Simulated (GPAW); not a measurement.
**MgSe (P6_3mc): the Se K absorption edge**

What does one-electron theory with a core hole give for the Se K edge of MgSe (P6_3mc)?

Program: GPAW 26.7.0. Level of theory: X-ray absorption from dipole matrix elements to empty bands, plane-wave PAW LDA. Results are calculated unless marked as measured.

## Step 1: Set-up

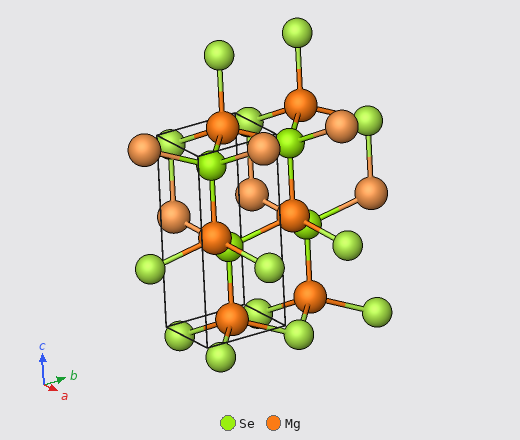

Start, viewed from a free direction; selenium green, magnesium orange. 1×2×1 cells are drawn. Some periodic images of atoms are drawn too.

## Step 2: The field without a hole

The ground state comes first: it tells whether the system has a gap, which decides how the excited electron is treated.

File scf.py:

```python
import numpy as np
from ase import Atoms
from ase.parallel import parprint, paropen
from gpaw import GPAW, PW, FermiDirac, Mixer, MixerDif, setup_paths
from gpaw.test import gen
setup_paths.insert(0, '.')
gen('Se', name='nch1s', xcname='LDA', corehole=(1, 0, 0), write_xml=True)
from gpaw.mpi import world
world.barrier()

atoms = Atoms('Se2Mg2',
    cell=[[4.22146721, 0, 0],
     [-2.11073361, 3.65589785, 0],
     [0, 0, 6.81671783]],
    scaled_positions=[[0.33333333, 0.66666667, 0.37668776],
     [0.66666667, 0.33333333, 0.87668776],
     [0.33333333, 0.66666667, 0.99831224],
     [0.66666667, 0.33333333, 0.49831224]],
    pbc=True)
atoms.calc = calc = GPAW(legacy_gpaw=True, mode=PW(430), xc='LDA', setups={0: 'nch1s'},
    kpts={'size': (7, 7, 4), 'gamma': True}, occupations=FermiDirac(0.05),
    charge=0, mixer=Mixer(0.1, 5, 50), maxiter=150,
    convergence={'density': 0.0001}, txt='scf.txt')
energy = atoms.get_potential_energy() + calc.get_reference_energy()
ef = calc.get_fermi_level()
out = dict(energy=energy, fermi=ef, forces=atoms.get_forces().tolist())
parprint(f'all-electron energy {energy:.4f} eV, Fermi level {ef:.4f} eV')
ev = np.array([[calc.get_eigenvalues(k, s) for k in range(len(calc.get_ibz_k_points()))] for s in range(calc.get_number_of_spins())])
out['homo'], out['lumo'], out['counts'] = ev[ev < ef].max(), ev[ev > ef].min(), sorted(set((ev < ef).sum((0, 2)).tolist()))
out['filled'] = (ev[:, 0] < ef).sum(1).tolist()
import json
with paropen('out.json', 'w') as f:
    json.dump(out, f)
```

Started as:

```
OMP_NUM_THREADS=1 mpirun -n 4 gpaw python scf.py
```

Numbers of over 12 decimals in the logs are rounded to 6 here.

Output:

```text
Input parameters:
  convergence: {density: 0.0001}
  kpts: {gamma: True,
         size: (7, 7, 4)}
  maxiter: 150
  mixer: {backend: pulay,
          beta: 0.1,
          method: separate,
          nmaxold: 5,
          weight: 50}
  mode: {ecut: 430.0,
         name: pw}
  occupations: {fixmagmom: False,
                name: fermi-dirac,
                width: 0.05}
  setups: {0: nch1s}

Initialize ...

[... PAW data sets ...]

Reference energy: -142888.807309  # eV

Spin-paired calculation

[... convergence settings ...]
Symmetries present (total): 1
  [... symmetry matrices ...]

196 k-points: 7 x 7 x 4 Monkhorst-Pack grid + [0.000000,0.000000,1/8]
99 k-points in the irreducible part of the Brillouin zone
       k-points in crystal coordinates                weights
   0:     0.00000000    0.00000000    0.00000000          1/196
   1:     0.00000000    0.00000000    0.25000000          2/196
   2:     0.00000000    0.00000000    0.50000000          1/196
   3:     0.00000000    0.14285714   -0.25000000          2/196
   4:     0.00000000    0.14285714    0.00000000          2/196
   5:     0.00000000    0.14285714    0.25000000          2/196
   6:     0.00000000    0.14285714    0.50000000          2/196
   7:     0.00000000    0.28571429   -0.25000000          2/196
   8:     0.00000000    0.28571429    0.00000000          2/196
   9:     0.00000000    0.28571429    0.25000000          2/196
          ...
  98:     0.42857143    0.42857143    0.50000000          2/196

Wave functions: Plane wave expansion
  Cutoff energy: 430.000 eV
  Number of coefficients (min, max): 2112, 2144
  Pulay-stress correction: 0.000000 eV/Ang^3 (de/decut=0.000000)
  Using FFTW library
  Wavefunction extrapolation:
    Improved wavefunction reuse through dual PAW basis

Occupation numbers: Fermi-Dirac:
  width: 0.0500  # eV

Eigensolver
   Davidson(niter=2)

Densities:
  Coarse grid: 21*21*35 grid
  Fine grid: 42*42*70 grid
  Total Charge: 0.000000

Density mixing:
  Method: separate
  Backend: pulay
  Linear mixing parameter: 0.1
  old densities: 5
  Width of damping distribution: 1.1
  Damping of long wavelength oscillations: 50

[... Hamiltonian set-up ...]
Number of atoms: 4
Number of atomic orbitals: 24
Number of bands in calculation: 24
Number of valence electrons: 32
Bands to converge: occupied

... initialized

Initializing position-dependent things.

Density initialized from atomic densities
Creating initial wave functions:
  24 bands from LCAO basis set

        Mg
            Se

            Mg
        Se

Atomic positions and initial magnetic moments

Positions:
   0 Se    -0.000000    2.437265    2.567774    ( 0.0000,  0.0000,  0.0000)
   1 Se     2.110734    1.218633    5.976133    ( 0.0000,  0.0000,  0.0000)
   2 Mg    -0.000000    2.437265    6.805213    ( 0.0000,  0.0000,  0.0000)
   3 Mg     2.110734    1.218633    3.396854    ( 0.0000,  0.0000,  0.0000)

Unit cell:
           periodic     x           y           z      points  spacing
  1. axis:    yes    4.221467    0.000000    0.000000    21     0.1741
  2. axis:    yes   -2.110734    3.655898    0.000000    21     0.1741
  3. axis:    yes    0.000000    0.000000    6.816718    35     0.1948

  Lengths:   4.221467   4.221467   6.816718
  Angles:   90.000000  90.000000 120.000000

Effective grid spacing dv^(1/3) = 0.1896

iter:   1   -17.604881
iter:   2   -17.385984   -1.10  -1.11
iter:   3   -16.995179   -1.23  -1.19
iter:   4   -16.993417   -2.14  -1.58
iter:   5   -16.989769c  -2.83  -1.76
iter:   6   -16.988918c  -3.43  -2.63
iter:   7   -16.989034c  -4.40  -3.07
iter:   8   -16.988777c  -4.81  -2.92
iter:   9   -16.988777c  -5.65  -3.79
iter:  10   -16.988781c  -6.03  -3.74
iter:  11   -16.988778c  -6.49  -3.88
iter:  12   -16.988778c  -6.93  -4.42c
iter:  13   -16.988778c  -7.30  -4.42c
iter:  14   -16.988778c  -7.54c -4.36c

Converged after 14 iterations.

Dipole moment: (0.000001, -0.000000, 4.129045) |e|*Ang

Energy contributions relative to reference atoms: (reference = -142888.807309)

Kinetic:        +18.927329
Potential:      -17.139474
External:        +0.000000
XC:             -18.541576
Entropy (-ST):   -0.000000
Local:           -0.235057
SIC:             +0.000000
--------------------------
Free energy:    -16.988778
Extrapolated:   -16.988778

Showing only first 2 kpts
 Kpt  Band  Eigenvalues  Occupancy
  0    14      1.74998    2.00000
  0    15      1.80960    2.00000
  0    16      4.21496    0.00000
  0    17      5.54118    0.00000

  1    14      1.68056    2.00000
  1    15      1.68056    2.00000
  1    16      5.01582    0.00000
  1    17      5.67497    0.00000

Fermi level: 2.78836

Gap: 2.405 eV
Transition (v -> c):
  (s=0, k=0, n=15, [0.00, 0.00, 0.00]) -> (s=0, k=0, n=16, [0.00, 0.00, 0.00])
No difference between direct/indirect transitions

Forces in eV/Ang:
  0 Se    0.00000   -0.00000    0.00909
  1 Se   -0.00000    0.00000    0.00874
  2 Mg   -0.00000    0.00000   -0.00771
  3 Mg    0.00000   -0.00000   -0.00760
Scalar-relativistic atomic LDA calculation for Se (Selenium, Z=34)
Core hole in 1s state (1s occupation: 2.0)
600 radial gridpoints.
|------------------------------------------------|
|------------------------------------------------|
[... the atom generator's iteration count ...]

Energy contributions:
-------------------------
Kinetic:    +2473.673807
XC:           -84.568572
Potential:  -4815.191637
-------------------------
Total:      -2426.086403

state      eigenvalue         ekin         rmax
-----------------------------------------------
1s^2.0 :  -458.454063   585.610500        0.029
2s^2.0 :   -58.944272   113.958427        0.165
2p^6.0 :   -51.926385   111.024402        0.132
3s^2.0 :    -7.811225    26.858720        0.503
3p^6.0 :    -5.612216    24.321149        0.500
3d^10.0:    -1.962010    19.216000        0.451
4s^2.0 :    -0.642093     3.714776        1.502
4p^4.0 :    -0.244602     2.288913        1.798
-----------------------------------------------
(units: Bohr and Hartree)

Generating PAW setup
Kinetic energy of the core from tauc = 2487.595922
Cutoffs:
rc(s)=1.600
rc(p)=1.900
rc(d)=1.600
rc(vbar)=1.440
rc(comp)=1.600
rc(nct)=1.900

Kinetic energy of the core states: 2457.088603
Charge: 0.0
Core electrons: 28.0
Valence electrons: 6.0
Pseudo-core charge: 1.089569
Shape function alpha=3.906
Pseudo-electron charge 7.390631
state    eigenvalue         norm
--------------------------------
4s(2) :    -0.642093     1.095786
*s    :     0.357907
4p(4) :    -0.244602     1.027373
*p    :     0.755398
*d    :     0.000000
--------------------------------

Diagonalizing with gridspacing h=0.050

state   all-electron     PAW
-------------------------------
4s:      -0.642093    -0.642657
4p:      -0.244602    -0.244988
*d:                    0.040490
*f:                    0.073581
-------------------------------
all-electron energy -142905.7961 eV, Fermi level 2.7884 eV
```

It took 25 s on 4 MPI ranks of Arm Neoverse V2, shared host; peak memory 0.21 GiB.

The mesh shows a gap of 2.41 eV, so the hole is first treated in a charged cell, without the excited electron.

## Step 3: Spectrum without a core hole, Se atom 1

Without a hole the spectrum is the empty density of states of the right symmetry on the absorber, weighted by matrix elements. It needs only the small cell and serves as the baseline. The data set with a hole of occupation 0 only carries the core orbital.

The absorber has 4 Mg at 2.57 Å (tetrahedral, site symmetry 3m).

File xas.py:

```python
import numpy as np
from ase import Atoms
from ase.parallel import parprint, paropen
from gpaw import GPAW, PW, FermiDirac, Mixer, MixerDif, setup_paths
from gpaw.test import gen
setup_paths.insert(0, '.')
gen('Se', name='nch1s', xcname='LDA', corehole=(1, 0, 0), write_xml=True)
from gpaw.mpi import world
world.barrier()

atoms = Atoms('Se2Mg2',
    cell=[[4.22146721, 0, 0],
     [-2.11073361, 3.65589785, 0],
     [0, 0, 6.81671783]],
    scaled_positions=[[0.33333333, 0.66666667, 0.37668776],
     [0.66666667, 0.33333333, 0.87668776],
     [0.33333333, 0.66666667, 0.99831224],
     [0.66666667, 0.33333333, 0.49831224]],
    pbc=True)
atoms.calc = calc = GPAW(legacy_gpaw=True, mode=PW(430), xc='LDA', setups={0: 'nch1s'},
    kpts={'size': (7, 7, 4), 'gamma': True}, occupations=FermiDirac(0.02),
    charge=0, mixer=Mixer(0.1, 5, 50), maxiter=150,
    convergence={'density': 0.0001}, txt='scf.txt')
energy = atoms.get_potential_energy() + calc.get_reference_energy()
ef = calc.get_fermi_level()
out = dict(energy=energy, fermi=ef, forces=atoms.get_forces().tolist())
parprint(f'all-electron energy {energy:.4f} eV, Fermi level {ef:.4f} eV')
ev = np.array([[calc.get_eigenvalues(k, s) for k in range(len(calc.get_ibz_k_points()))] for s in range(calc.get_number_of_spins())])
out['homo'], out['lumo'], out['counts'] = ev[ev < ef].max(), ev[ev > ef].min(), sorted(set((ev < ef).sum((0, 2)).tolist()))
out['filled'] = (ev[:, 0] < ef).sum(1).tolist()

from ase.units import Ha
from gpaw.xas import dipole_matrix_elements
nb = int(calc.get_number_of_electrons() / 2) + 66
top, nb = nb, nb + 8 + nb // 12
nscf = calc.fixed_density(kpts={'size': (5, 5, 3), 'gamma': True}, nbands=nb,
    convergence={'bands': top, 'eigenstates': 1e-5}, maxiter=60, txt='nscf.txt')
cell = atoms.cell.array
ops = [cell.T @ U.T @ np.linalg.inv(cell.T) for U in nscf.wfs.kd.symmetry.op_scc]
filled = [16]  # bands filled in the ground state, by spin
E = np.arange(-25, 34, 0.1)
fwhm = np.interp(E, [4, 25], [2.33, 3.5])
Y, X, zero, highest = 0, 0, 1e9, 1e9
for spin in range(nscf.get_number_of_spins()):
    wfs = nscf.wfs
    A = dipole_matrix_elements(wfs.setups[0])
    eps = np.zeros((wfs.kd.nibzkpts, nb))
    d = np.zeros((3, A.shape[1], wfs.kd.nibzkpts, nb), complex)
    for kpt in wfs.kpt_u:
        if kpt.s == spin and 0 in kpt.P_ani:
            eps[kpt.k] = kpt.eps_n * Ha
            d[:, :, kpt.k] = (kpt.weight * wfs.nspins / 2) ** 0.5 * np.inner(A, kpt.P_ani[0])
    world.sum(eps)
    world.sum(d)
    T = np.einsum('amkn,bmkn->abkn', d, d.conj()).real
    T = sum(np.einsum('ai,ijkn,bj->abkn', R, T, R) for R in ops) / len(ops)
    empty = np.ones_like(eps, bool) & (np.arange(nb) >= filled[spin])
    zero, highest = min(zero, eps[empty].min()), min(highest, eps[:, top - 1].min())
    lines = [(eps, T, empty)] if spin == 0 else lines + [(eps, T, empty)]
for eps, T, empty in lines:
    f = np.einsum('aakn->akn', T).reshape(3, -1)
    x = eps.ravel() - zero
    w = np.interp(x, E, fwhm) / 2.35482
    g = np.exp(-0.5 * ((E[:, None] - x) / w) ** 2) / (w * (2 * np.pi) ** 0.5)
    Y = Y + (f * empty.ravel()) @ g.T
    X = X + (f * ~empty.ravel()) @ g.T
out.update(E=E.round(2).tolist(), xas=Y.tolist(), xes=X.tolist(), zero=zero, valid=highest - zero, nk=len(eps), nb=nb)
for i in range(0, len(E), 10):
    parprint(f'{E[i]:7.2f}', *(f'{v:10.3e}' for v in Y[:, i]))
import json
with paropen('out.json', 'w') as f:
    json.dump(out, f)
```

Started as:

```
OMP_NUM_THREADS=1 mpirun -n 4 gpaw python xas.py
```

Output:

```text
Input parameters:
  convergence: {density: 0.0001}
  kpts: {gamma: True,
         size: (7, 7, 4)}
  maxiter: 150
  mixer: {backend: pulay,
          beta: 0.1,
          method: separate,
          nmaxold: 5,
          weight: 50}
  mode: {ecut: 430.0,
         name: pw}
  occupations: {fixmagmom: False,
                name: fermi-dirac,
                width: 0.02}
  setups: {0: nch1s}

Initialize ...

[...]
*p    :     0.755398
*d    :     0.000000
--------------------------------

Diagonalizing with gridspacing h=0.050

state   all-electron     PAW
-------------------------------
4s:      -0.642093    -0.642657
4p:      -0.244602    -0.244988
*d:                    0.040490
*f:                    0.073581
-------------------------------
all-electron energy -142905.7961 eV, Fermi level 2.4884 eV
[...]
32.00  7.641e-08  7.641e-08  7.239e-08
  33.00  7.094e-08  7.094e-08  7.373e-08
[key lines of the parts left out:]
Converged after 14 iterations.
Dipole moment: (0.000001, -0.000000, 4.129045) |e|*Ang
Free energy:    -16.988778
Fermi level: 2.48836
```

Run time: 49 s. Hardware: 4 MPI ranks; peak memory 0.3 GiB; 3.2 min of CPU time.

The Se K spectrum, Se atom 1, no core hole (energy from the lowest empty level; intensity scaled to a mean of 1 over the first 20 eV; polarised curves are means over the symmetry-equivalent atoms):

```
E (eV)  isotropic  ε ⊥ c  ε ∥ c
  -2.0       0.00   0.00   0.00
  -0.5       0.02   0.02   0.02
   1.0       0.23   0.22   0.26
   2.5       0.82   0.84   0.79
   4.0       1.32   1.34   1.29
   5.5       1.53   1.45   1.68
   7.0       1.29   1.38   1.12
   8.5       0.93   0.93   0.93
  10.0       0.67   0.60   0.82
  11.5       0.96   1.01   0.86
  13.0       1.07   1.12   0.98
  14.5       0.94   0.86   1.10
  16.0       1.12   1.09   1.17
  17.5       1.22   1.27   1.11
  19.0       1.00   1.01   0.98
  20.5       0.91   0.87   1.01
  22.0       1.03   1.07   0.94
  23.5       1.08   1.17   0.92
  25.0       0.91   0.91   0.91
  26.5       0.69   0.63   0.81
  28.0       0.63   0.58   0.73
  29.5       0.67   0.66   0.68
  31.0       0.72   0.74   0.68
```

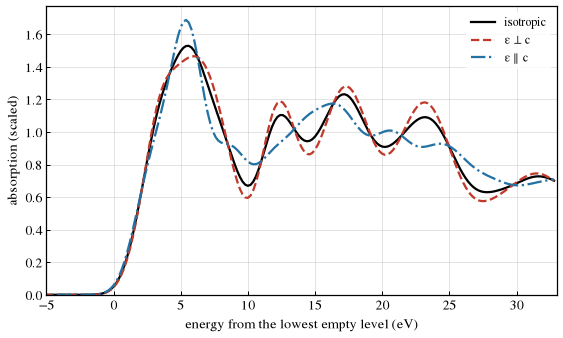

The Se K edge, Se atom 1, no core hole: main maxima at 5.6, 12.4 and 17.2 eV.

Main maxima below 30 eV (height): 5.6 eV (1.53), 12.4 eV (1.10), 17.2 eV (1.23) and 23.2 eV (1.09). A K edge sees empty p states on the absorber.

The same matrix elements for filled bands give the Se K emission of Se atom 1 (ground-state approximation; energy from the lowest empty level, largest value 1):

```csv
E (eV),emission
-24.0,0.00
-22.5,0.00
-21.0,0.00
-19.5,0.00
-18.0,0.00
-16.5,0.00
-15.0,0.00
-13.5,0.00
-12.0,0.00
-10.5,0.00
-9.0,0.00
-7.5,0.02
-6.0,0.26
-4.5,0.77
-3.0,0.93
-1.5,0.24
0.0,0.01
1.5,0.00
3.0,0.00
```

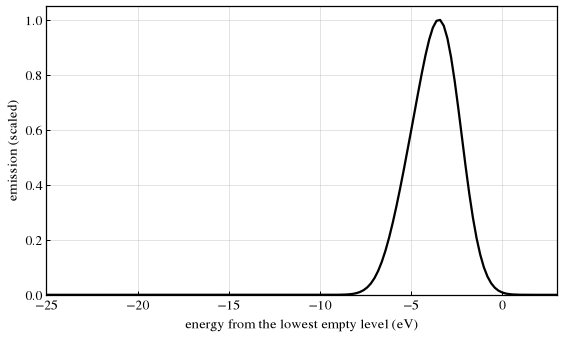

X-ray emission from the filled bands.

Emission maxima: -3.4 eV (1.00).

## Step 4: Reference energy of the supercell

The photon energy needs a difference of total energies, so the cell and mesh of the coming hole run are first run without a hole.

Changes to scf.py since step 2:

```diff
@@ -10,13 +10,21 @@
 
-atoms = Atoms('Se2Mg2',
-    cell=[[4.22146721, 0, 0],
-     [-2.11073361, 3.65589785, 0],
-     [0, 0, 6.81671783]],
-    scaled_positions=[[0.33333333, 0.66666667, 0.37668776],
-     [0.66666667, 0.33333333, 0.87668776],
-     [0.33333333, 0.66666667, 0.99831224],
-     [0.66666667, 0.33333333, 0.49831224]],
+atoms = Atoms('Se6Mg6',
+    cell=[[6.33220082, 3.65589785, 0],
+     [6.33220082, -3.65589785, 0],
+     [-4.22146721, 0, -6.81671783]],
+    scaled_positions=[[0.20777075, 0.54110408, 0.62331224],
+     [0.54110408, 0.87443741, 0.62331224],
+     [0.87443741, 0.20777075, 0.62331224],
+     [0.04110408, 0.70777075, 0.12331224],
+     [0.37443741, 0.04110408, 0.12331224],
+     [0.70777075, 0.37443741, 0.12331224],
+     [0.00056259, 0.33389592, 0.00168776],
+     [0.33389592, 0.66722925, 0.00168776],
+     [0.66722925, 0.00056259, 0.00168776],
+     [0.16722925, 0.83389592, 0.50168776],
+     [0.50056259, 0.16722925, 0.50168776],
+     [0.83389592, 0.50056259, 0.50168776]],
     pbc=True)
 atoms.calc = calc = GPAW(legacy_gpaw=True, mode=PW(430), xc='LDA', setups={0: 'nch1s'},
-    kpts={'size': (7, 7, 4), 'gamma': True}, occupations=FermiDirac(0.05),
+    kpts={'size': (3, 3, 3), 'gamma': True}, occupations=FermiDirac(0.02),
     charge=0, mixer=Mixer(0.1, 5, 50), maxiter=150,
```

Started as:

```
OMP_NUM_THREADS=1 mpirun -n 4 gpaw python scf.py
```

Output:

```text
Input parameters:
  convergence: {density: 0.0001}
  kpts: {gamma: True,
         size: (3, 3, 3)}
  maxiter: 150
  mixer: {backend: pulay,
          beta: 0.1,
          method: separate,
          nmaxold: 5,
          weight: 50}
  mode: {ecut: 430.0,
         name: pw}
  occupations: {fixmagmom: False,
                name: fermi-dirac,
                width: 0.02}
  setups: {0: nch1s}

Initialize ...

[...]
4s(2) :    -0.642093     1.095786
*s    :     0.357907
4p(4) :    -0.244602     1.027373
*p    :     0.755398
*d    :     0.000000
--------------------------------

Diagonalizing with gridspacing h=0.050

state   all-electron     PAW
-------------------------------
4s:      -0.642093    -0.642657
4p:      -0.244602    -0.244988
*d:                    0.040490
*f:                    0.073581
-------------------------------
all-electron energy -428717.3865 eV, Fermi level 2.4885 eV
[key lines of the parts left out:]
Converged after 17 iterations.
Dipole moment: (-7.563877, 0.000005, 12.388829) |e|*Ang
Free energy:    -50.964517
Fermi level: 2.48848
```

Elapsed: 42 s, on 4 MPI ranks; peak memory 0.3 GiB.

Reference energy: -428717.387 eV with the cores included.

(Continued in part 2 of 3.)

[Banner, clock and machine lines of the logs are left out without a mark of their own.]

[Logs are printed without paths, hosts, clocks, repeated set-up lines and the standing remarks that a program may print on its own settings, such as how far it seeks lower states.]

[Hosts, paths, dates, database ids (printed as entryN), source tags and the programs' standing remarks are cut or masked in the printed files.]

[Lists of maxima count a maximum above −3 eV only where it reaches 4 % of the highest in the window and stands out from its surroundings by 2 % of it (1.5 % where it reaches 55 %); shoulders and weaker maxima are passed over, and of the rest the first, up to two pre-edge ones and the few strongest are named.]
